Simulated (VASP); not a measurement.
# NbC (Niobocarbide): structure and properties in VASP, part 2 of 4

Aim: relax NbC (Niobocarbide), then compute properties on the relaxed cell. The start is a cell from a database of measured crystal structures.

VASP 6.6.1; PBE with D3(BJ); plane waves and PAW (Nb_sv, C).

Still holding for the runs below: This run has no spin polarisation. Its electron count is odd, so without a moment it is a metal by construction.

So far. Step 2 (Full relaxation (PBE + D3(BJ))): It ends with forces that vanish by symmetry and a pressure of -0.04 GPa. The volume lies -1.4 % from that of the database's start, which holds the thermal and zero-point expansion of its experiment. Step 3 (Second relaxation): It ends with forces that vanish by symmetry and a pressure of -0.05 GPa. The volume moved by under 0.01 %: the run met its threshold at the first step.

**4. Density, ELF and potential (PBE + D3(BJ))**

A single point on the relaxed cell gives a clean self-consistent state, with density, ELF and potential written out.

The input, INCAR:

```
SYSTEM = NbC
PREC = Accurate
ENCUT = 520
EDIFF = 1E-06
NELM = 100
ISMEAR = 0
SIGMA = 0.05
LREAL = .FALSE.
ALGO = Normal
GGA = PE
IVDW = 12
NBANDS = 14
LASPH = .TRUE.
LORBIT = 11
LWAVE = .FALSE.
LCHARG = .TRUE.
ISIF = 2
LELF = .TRUE.
LVHAR = .TRUE.
```

The input, POSCAR:

```
NbC
1.0
    0.0000000000      2.2237787478      2.2237787478
    2.2237787478      0.0000000000      2.2237787478
    2.2237787478      2.2237787478      0.0000000000
Nb C
1 1
Direct
    0.0000000000      0.0000000000      0.0000000000
    0.5000000000      0.5000000000      0.5000000000
```

The input, KPOINTS:

```
Automatic mesh
0
Gamma
7 7 7
0 0 0
```

Potentials, in the order of the species: Nb_sv and C (PBE family, release 64).

Launch:

```console
> mpirun -np 2 vasp_std
```

Log:

```text
[banner, memory and clock lines left out]
running    2 mpi-ranks, on    1 nodes
 distrk:  each k-point on    2 cores,    1 groups
 distr:  one band on    1 cores,    2 groups

 POSCAR found type information on POSCAR NbC
 POSCAR found :  2 types and       2 ions
 LDA part: xc-table for (Slater+PW92), standard interpolation
 POSCAR, INCAR and KPOINTS ok, starting setup
 FFT: planning ... GRIDC
 FFT: planning ... GRID_SOFT
 FFT: planning ... GRID
 WAVECAR not read
 entering main loop
       N       E                     dE             d eps       ncg     rms          rms(c)
[... 1 cycle as in an earlier step ...]
DAV:   2    -0.170858747037E+02   -0.15798E+03   -0.15067E+03   668   0.423E+02
DAV:   3    -0.239795915304E+02   -0.68937E+01   -0.67537E+01   854   0.766E+01
DAV:   4    -0.242723962595E+02   -0.29280E+00   -0.29240E+00   732   0.139E+01
DAV:   5    -0.242792602891E+02   -0.68640E-02   -0.68617E-02   884   0.195E+00    0.132E+01
DAV:   6    -0.206170085761E+02    0.36623E+01   -0.96538E+00   842   0.329E+01    0.354E+00
DAV:   7    -0.205351317372E+02    0.81877E-01   -0.50271E-01   700   0.785E+00    0.244E+00
DAV:   8    -0.205390524091E+02   -0.39207E-02   -0.16474E-01   896   0.418E+00    0.151E+00
DAV:   9    -0.205290579802E+02    0.99944E-02   -0.32896E-02   736   0.184E+00    0.315E-01
DAV:  10    -0.205295769094E+02   -0.51893E-03   -0.14310E-03   724   0.452E-01    0.369E-02
DAV:  11    -0.205295482606E+02    0.28649E-04   -0.10598E-04   730   0.934E-02    0.119E-02
DAV:  12    -0.205295470386E+02    0.12220E-05   -0.58607E-06   798   0.279E-02    0.286E-03
DAV:  13    -0.205295469072E+02    0.13142E-06   -0.11599E-07   430   0.519E-03
   1 F= -.21523504E+02 E0= -.21522491E+02  d E =-.202670E-02
```

Run time: 7.2 s. Hardware: 2 MPI ranks of Intel Xeon Platinum 8488C (Sapphire Rapids), shared host; peak memory 0.25 GiB.

OUTCAR, selected parts (step 4):

```text
The static configuration has the point symmetry O_h .

 Found     20 irreducible k-points:

   NELECT =      17.0000    total number of electrons

 E-fermi :  12.9108

 Edisp (eV)   -0.99396

 POSITION                                       TOTAL-FORCE (eV/Angst)
 -----------------------------------------------------------------------------------
      0.00000      0.00000      0.00000        -0.000000     -0.000000      0.000000
      2.22378      2.22378      2.22378         0.000000      0.000000     -0.000000
 -----------------------------------------------------------------------------------
    total drift:                                0.000000     -0.000000     -0.000000

  FREE ENERGIE OF THE ION-ELECTRON SYSTEM (eV)
  ---------------------------------------------------
  free  energy   TOTEN  =       -21.5235043265 eV

  energy  without entropy=      -21.5214776249  energy(sigma->0) =      -21.52249098

[... 17 parts as in an earlier step ...]
```

This step gave:

| Quantity | Value |
| --- | --- |
| SCF cycles | 13 |

Valence electrons inside each PAW sphere by angular momentum. Sphere charges, by row:

```
atom  s (e)  p (e)  d (e)  tot (e)
 Nb1  2.169  6.091  2.399    10.66
  C2  0.881  1.551      0    2.432
```

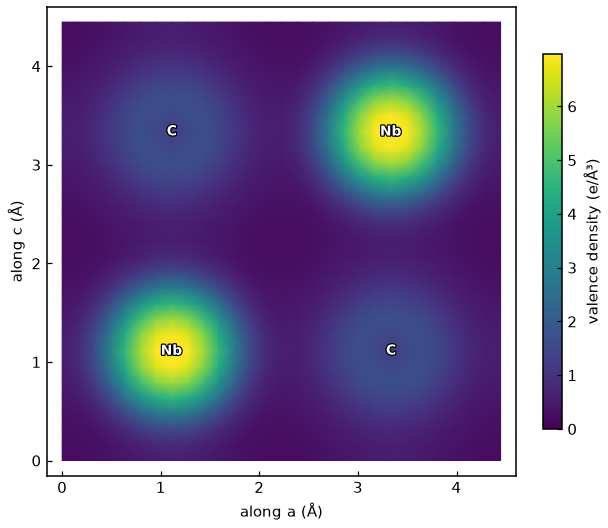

Valence density in the ac plane of the conventional cell at fractional y = 0.000, with atoms of Nb and C within 0.2 Å of it. It is the smooth field of the valence electrons, not physical close to the nuclei. The map starts off the cell's origin, so that atoms lie inside it.

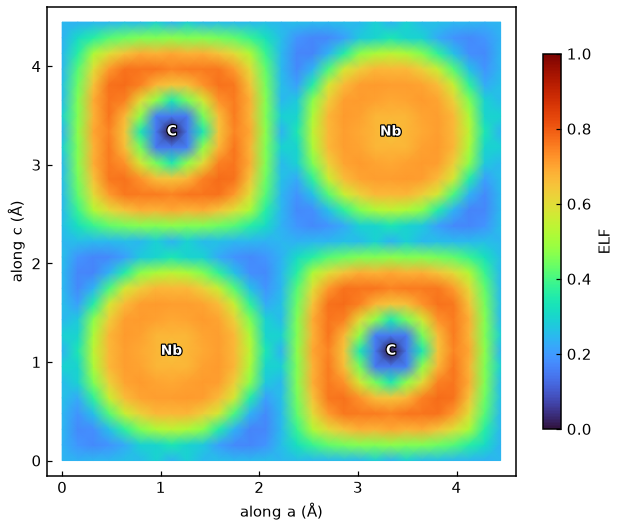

ELF in the ac plane of the conventional cell at fractional y = 0.000, with atoms of Nb and C within 0.2 Å of it. It is the smooth field of the valence electrons, not physical close to the nuclei. The map starts off the cell's origin, so that atoms lie inside it.

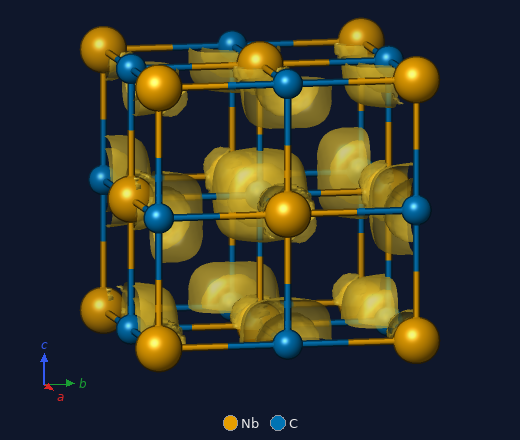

Surface of ELF = 0.71.

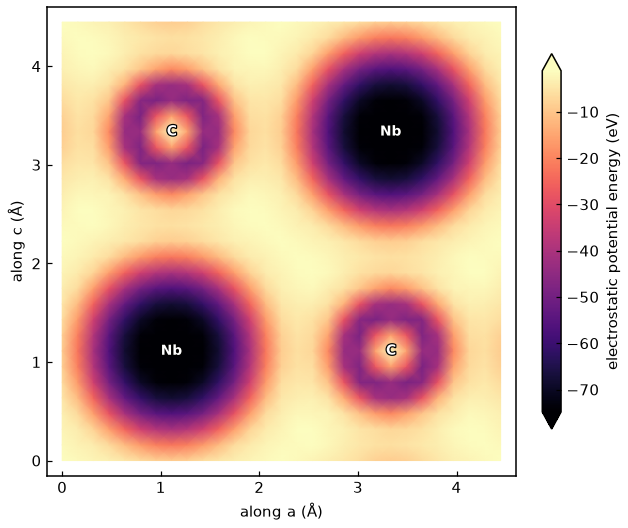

Electrostatic potential energy in the ac plane of the conventional cell at fractional y = 0.000, with atoms of Nb and C within 0.2 Å of it. With pseudopotentials it is smooth inside the atoms' cores, unlike the true potential. The map starts off the cell's origin, so that atoms lie inside it.

In this run the pressure is -0.05 GPa, small enough to go on.

**5. Band structure (PBE + D3(BJ))**

The mesh alone shows little of the dispersion and can miss band extrema, so KPOINTS_OPT adds a path through the symmetry points after the self-consistent cycle.

The input, INCAR:

```
SYSTEM = NbC
PREC = Accurate
ENCUT = 520
EDIFF = 1E-06
NELM = 100
ISMEAR = 0
SIGMA = 0.05
LREAL = .FALSE.
ALGO = Normal
GGA = PE
IVDW = 12
NBANDS = 20
LASPH = .TRUE.
LORBIT = 11
LWAVE = .FALSE.
LCHARG = .FALSE.
KPAR = 2
```

POSCAR is that of step 4.

KPOINTS is that of step 4.

The input, KPOINTS_OPT:

```
Line mode
16
Line-mode
Reciprocal
  0.00000000   0.00000000   0.00000000 GAMMA
  0.50000000   0.00000000   0.50000000 X

  0.50000000   0.00000000   0.50000000 X
  0.50000000   0.25000000   0.75000000 W

  0.50000000   0.25000000   0.75000000 W
  0.37500000   0.37500000   0.75000000 K

  0.37500000   0.37500000   0.75000000 K
  0.00000000   0.00000000   0.00000000 GAMMA

  0.00000000   0.00000000   0.00000000 GAMMA
  0.50000000   0.50000000   0.50000000 L

  0.50000000   0.50000000   0.50000000 L
  0.62500000   0.25000000   0.62500000 U

  0.62500000   0.25000000   0.62500000 U
  0.50000000   0.25000000   0.75000000 W

  0.50000000   0.25000000   0.75000000 W
  0.50000000   0.50000000   0.50000000 L

  0.50000000   0.50000000   0.50000000 L
  0.37500000   0.37500000   0.75000000 K

  0.62500000   0.25000000   0.62500000 U
  0.50000000   0.00000000   0.50000000 X
```

Launch:

```console
> mpirun -np 2 vasp_std
```

Log:

```text
[... set-up lines as in an earlier step ...]
 entering main loop
       N       E                     dE             d eps       ncg     rms          rms(c)
DAV:   1     0.148436721561E+03    0.14844E+03   -0.83160E+03   800   0.844E+02
DAV:   2    -0.181591199236E+02   -0.16660E+03   -0.15610E+03   820   0.312E+02
DAV:   3    -0.240274709179E+02   -0.58684E+01   -0.57437E+01  1192   0.594E+01
DAV:   4    -0.242730575494E+02   -0.24559E+00   -0.24492E+00  1136   0.993E+00
DAV:   5    -0.242793063180E+02   -0.62488E-02   -0.62482E-02  1096   0.147E+00    0.132E+01
DAV:   6    -0.206054821266E+02    0.36738E+01   -0.47438E+00  1264   0.230E+01    0.356E+00
DAV:   7    -0.205380678430E+02    0.67414E-01   -0.54551E-01  1048   0.570E+00    0.249E+00
DAV:   8    -0.205411699858E+02   -0.31021E-02   -0.11075E-01  1280   0.326E+00    0.176E+00
DAV:   9    -0.205296792795E+02    0.11491E-01   -0.15822E-02  1176   0.134E+00    0.284E-01
DAV:  10    -0.205295659829E+02    0.11330E-03   -0.11212E-03  1040   0.280E-01    0.800E-02
DAV:  11    -0.205295484743E+02    0.17509E-04   -0.55200E-05  1220   0.662E-02    0.241E-02
DAV:  12    -0.205295466768E+02    0.17975E-05   -0.24430E-06   992   0.128E-02    0.358E-03
DAV:  13    -0.205295468627E+02   -0.18590E-06   -0.10571E-07   528   0.414E-03
   1 F= -.21523504E+02 E0= -.21522491E+02  d E =-.202684E-02
 Start KPOINTS_OPT (optional k-point list driver)
k-point batch [1-20\160]
       N       E                     dE             ncg
DAV:   1     0.502714539372E+03   -0.92088E+04      800
DAV:   2    -0.257152070021E+04   -0.30742E+04      824
DAV:   3    -0.267526501303E+04   -0.10374E+03     1208
DAV:   4    -0.267796430823E+04   -0.26993E+01     1024
DAV:   5    -0.267802815342E+04   -0.63845E-01     1124
DAV:   6    -0.267802945106E+04   -0.12976E-02     1080
DAV:   7    -0.267802946681E+04   -0.15751E-04     1056
DAV:   8    -0.267802946694E+04   -0.12792E-06      756
[...]
k-point batch [141-160\160]
       N       E                     dE             ncg
DAV:   1     0.331090883956E+03   -0.15058E+05      800
DAV:   2    -0.266491489466E+04   -0.29960E+04      832
DAV:   3    -0.276286361373E+04   -0.97949E+02     1252
DAV:   4    -0.276559459975E+04   -0.27310E+01      968
DAV:   5    -0.276567895020E+04   -0.84350E-01     1220
DAV:   6    -0.276567992939E+04   -0.97919E-03      996
DAV:   7    -0.276567996992E+04   -0.40536E-04     1144
DAV:   8    -0.276567997219E+04   -0.22696E-05      788
DAV:   9    -0.276567997236E+04   -0.16969E-06      740
```

Wall time 18 s (2 MPI ranks); peak memory 0.28 GiB.

Parts of OUTCAR (step 5):

```text
   k-points           NKPTS =     20   k-points in BZ     NKDIM =     20   number of bands    NBANDS=     20

   NELECT =      17.0000    total number of electrons

 E-fermi :  12.9107

 k-point     1 :       0.0000    0.0000    0.0000
  band No.  band energies     occupation
    ...
      7      11.4518      2.00000
      8      11.4518      2.00000
      9      12.5837      2.00000
     10      12.5837      2.00000
     11      12.5837      2.00000
     12      13.1513      0.00000
     13      13.1513      0.00000
     14      20.6019      0.00000
     15      22.7912      0.00000
     16      35.2582      0.00000
    ...

 Edisp (eV)   -0.99396

  Total      -0.00422    -0.00422    -0.00422     0.00000     0.00000    -0.00000
  in kB      -0.30777    -0.30777    -0.30777     0.00000     0.00000    -0.00000
  external pressure =       -0.31 kB  Pullay stress =        0.00 kB

  FREE ENERGIE OF THE ION-ELECTRON SYSTEM (eV)
  ---------------------------------------------------
  free  energy   TOTEN  =       -21.5235042820 eV

  energy  without entropy=      -21.5214774448  energy(sigma->0) =      -21.52249086

[... 8 parts as in an earlier step ...]

[... 9 further parts left out ...]
```

Spin-orbit coupling is off here; it would split degenerate levels.

Numbers from this step:

| Quantity | Value |
| --- | --- |
| bands | 20 |
| pressure | -0.03078 GPa |

Electronic bands along the path, in eV, zero at the Fermi level; # counts the bands kept:

```
    point     #1     #2     #3     #4     #5     #6    #7
        Γ  -1.46  -1.46  -1.46  -0.33  -0.33  -0.33  0.24
        X  -4.38  -3.96  -1.41  -1.41   1.91   3.18  3.18
        W  -4.80  -4.53  -4.53   1.46   1.46   3.19  5.18
        K  -5.33  -4.34  -3.65  -0.42   2.42   3.38  5.57
        Γ  -1.46  -1.46  -1.46  -0.33  -0.33  -0.33  0.24
        L  -7.76  -5.31  -5.31   2.06   2.06   3.53  5.71
        U  -5.33  -4.34  -3.65  -0.42   2.42   3.38  5.57
        W  -4.80  -4.53  -4.53   1.46   1.46   3.19  5.18
        L  -7.76  -5.31  -5.31   2.06   2.06   3.53  5.71
        K  -5.33  -4.34  -3.65  -0.42   2.42   3.38  5.57
jump to U  -5.33  -4.34  -3.65  -0.42   2.42   3.38  5.57
        X  -4.38  -3.96  -1.41  -1.41   1.91   3.18  3.18
```

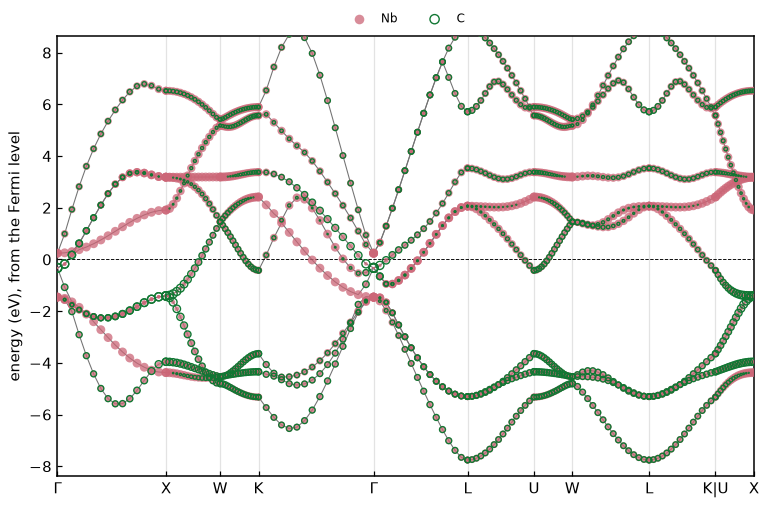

Electronic bands along the path; dots are coloured as in the legend, and their area grows with the weight.

There is no gap at this level.

**6. Total and projected DOS (PBE + D3(BJ))**

A density of states needs more k-points than a total energy; ISMEAR = -5 takes tetrahedra, and LORBIT projects the states on the PAW spheres. The mesh is finer than in the run before.

Changes to INCAR since step 5:

```diff
@@ -5,3 +5,3 @@
 NELM = 100
-ISMEAR = 0
+ISMEAR = -5
 SIGMA = 0.05
@@ -17 +17,2 @@
 KPAR = 2
+NEDOS = 2001
```

POSCAR is that of step 5.

The input, KPOINTS:

```
Automatic mesh
0
Gamma
11 11 11
0 0 0
```

Launch:

```console
> mpirun -np 2 vasp_std
```

Log:

```text
[... set-up lines as in an earlier step ...]
 entering main loop
       N       E                     dE             d eps       ncg     rms          rms(c)
DAV:   1     0.142845857536E+03    0.14285E+03   -0.83074E+03  2240   0.851E+02
DAV:   2    -0.184489305560E+02   -0.16129E+03   -0.15194E+03  2360   0.315E+02
DAV:   3    -0.240817238979E+02   -0.56328E+01   -0.55180E+01  3248   0.575E+01
DAV:   4    -0.242900267710E+02   -0.20830E+00   -0.20745E+00  3228   0.925E+00
DAV:   5    -0.242940421289E+02   -0.40154E-02   -0.40153E-02  3004   0.122E+00    0.132E+01
DAV:   6    -0.206243929087E+02    0.36696E+01   -0.48724E+00  3568   0.231E+01    0.362E+00
DAV:   7    -0.205388450799E+02    0.85548E-01   -0.57593E-01  2900   0.586E+00    0.252E+00
DAV:   8    -0.205429043821E+02   -0.40593E-02   -0.11741E-01  3624   0.329E+00    0.184E+00
DAV:   9    -0.205306652810E+02    0.12239E-01   -0.16451E-02  3256   0.132E+00    0.317E-01
DAV:  10    -0.205304347347E+02    0.23055E-03   -0.12410E-03  2992   0.290E-01    0.814E-02
DAV:  11    -0.205304295128E+02    0.52219E-05   -0.64557E-05  3444   0.708E-02    0.177E-02
DAV:  12    -0.205304286122E+02    0.90062E-06   -0.23982E-06  2708   0.155E-02
   1 F= -.21524386E+02 E0= -.21524386E+02  d E =0.000000E+00
 -----------------------------------------------------------------------------
|                                                                             |
|           W    W    AA    RRRRR   N    N  II  N    N   GGGG   !!!           |
|           W    W   A  A   R    R  NN   N  II  NN   N  G    G  !!!           |
|           W    W  A    A  R    R  N N  N  II  N N  N  G       !!!           |
|           W WW W  AAAAAA  RRRRR   N  N N  II  N  N N  G  GGG   !            |
|           WW  WW  A    A  R   R   N   NN  II  N   NN  G    G                |
|           W    W  A    A  R    R  N    N  II  N    N   GGGG   !!!           |
|                                                                             |
|     Tetrahedron method does not include variations of the Fermi             |
|     occupations, so forces and stress will be inaccurate. We suggest        |
|     using a different smearing scheme ISMEAR = 1 or 2 for metals in         |
|     relaxations.                                                            |
|                                                                             |
 -----------------------------------------------------------------------------
```

Elapsed: 11 s, on 2 MPI ranks; peak memory 0.3 GiB.

OUTCAR, selected parts (step 6):

```text
   k-points           NKPTS =     56   k-points in BZ     NKDIM =     56   number of bands    NBANDS=     20

   NELECT =      17.0000    total number of electrons

 E-fermi :  12.8535

 k-point     1 :       0.0000    0.0000    0.0000
  band No.  band energies     occupation
    ...
      7      11.4651      2.00000
      8      11.4651      2.00000
      9      12.5593      2.00000
     10      12.5593      1.88566
     11      12.5593      1.21131
     12      13.1657      0.00000
     13      13.1657      0.00000
     14      20.5886      0.00000
     15      22.7936      0.00000
     16      35.2658      0.00000
    ...

 Edisp (eV)   -0.99396

  Total      -0.00651    -0.00651    -0.00651     0.00000     0.00000     0.00000
  in kB      -0.47431    -0.47431    -0.47431     0.00000     0.00000     0.00000
  external pressure =       -0.47 kB  Pullay stress =        0.00 kB

 POSITION                                       TOTAL-FORCE (eV/Angst)
 -----------------------------------------------------------------------------------
      0.00000      0.00000      0.00000         0.000000      0.000000      0.000000
      2.22378      2.22378      2.22378         0.000000      0.000000     -0.000000
 -----------------------------------------------------------------------------------
    total drift:                                0.000000     -0.000000     -0.000000

  FREE ENERGIE OF THE ION-ELECTRON SYSTEM (eV)
  ---------------------------------------------------
  free  energy   TOTEN  =       -21.5243860315 eV

  energy  without entropy=      -21.5243860315  energy(sigma->0) =      -21.52438603

[... 6 parts as in an earlier step ...]

[... 10 further parts left out ...]
```

With tetrahedra the forces and stress of a metal are not exact derivatives of the energy.

Numbers from this step:

```
SCF cycles             : 12
irreducible k-points   : 56
Fermi energy           : 12.85 eV
pressure               : -0.04743 GPa
DOS at the Fermi level : 0.7275 states/eV/cell
```

The density of states has structure finer than the step of the table below, so its rows give means over 2 eV, whole bins alone (the curve runs from -12.0 to 7.87 eV). Peaks (eV: height): total -4.5: 5.27, 2.1: 2.61, 3.4: 7.07, 6.8: 1.41; Nb d -4.5: 1.54, 2.1: 1.96, 3.4: 5.28; C p -4.5: 1.10, 3.4: 0.726; Nb p -11.0: 0.0669, -4.5: 0.299, 7.7: 0.0434; C s -11.2: 0.593, 6.9: 0.162.

States under -12.0 eV and over 7.9 eV are left out. The density of states by energy, zero at the Fermi level; means over each step; values in states/eV/cell:

```
energy (eV)   total     Nb d      C p     Nb p      C s     Nb s
        -10   0.267   0.0188  0.00126   0.0162    0.117  0.00393
         -8  0.0483  0.00956  0.00880   5.2e-4   6.8e-4  0.00449
         -6   0.816    0.193    0.174   0.0207  0.00883   0.0448
         -4    1.93    0.627    0.437   0.0726  0.00772  0.00587
         -2   0.378    0.132   0.0923   0.0107  0.00126  0.00107
          0   0.784    0.433    0.102  0.00775  0.00541  0.00572
          2    1.44     1.00    0.132  0.00566   0.0106   0.0115
          4    1.16    0.773    0.149   0.0106   0.0134   0.0216
          6   0.918    0.489    0.105   0.0224   0.0745   0.0248
```

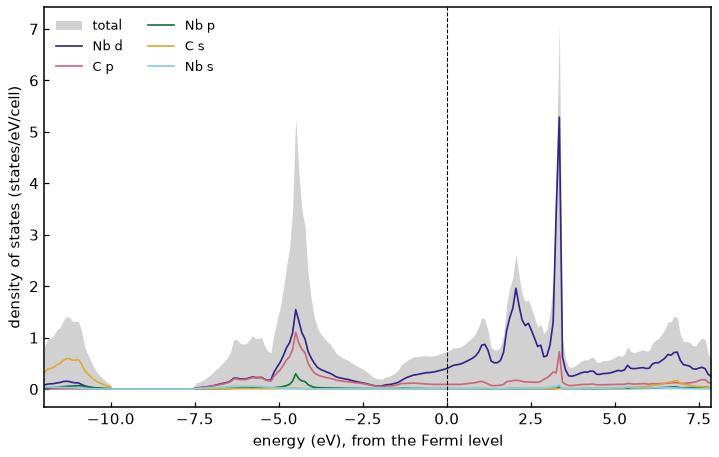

Density of states, plotted against energy.

The finer mesh and the other smearing move the Fermi level by -0.06 eV from the 7×7×7 run, one measure of the sampling error in the zero of the bands above. Of the states within 0.3 eV of the Fermi level, the largest shares in the PAW spheres are Nb d 55 % and C p 13 %. The rest lies in smaller channels or between the spheres.

[end of part 2 of 4]

[Lines on the potential files, build, host, timing and source positions are cut from VASP's logs without a mark.]

[Logs are printed without paths, hosts, clocks, repeated set-up lines and the standing remarks that a program may print on its own settings, such as how far it seeks lower states.]

[Hosts, paths, dates, database ids (printed as entryN), source tags and the programs' standing remarks are cut or masked in the printed files.]

[A measured line is paired with the nearest computed mode of its activity, which favours agreement.]

[In band tables of VASP the shares of atoms and orbitals are scaled to a sum of 1 inside the atoms' spheres.]
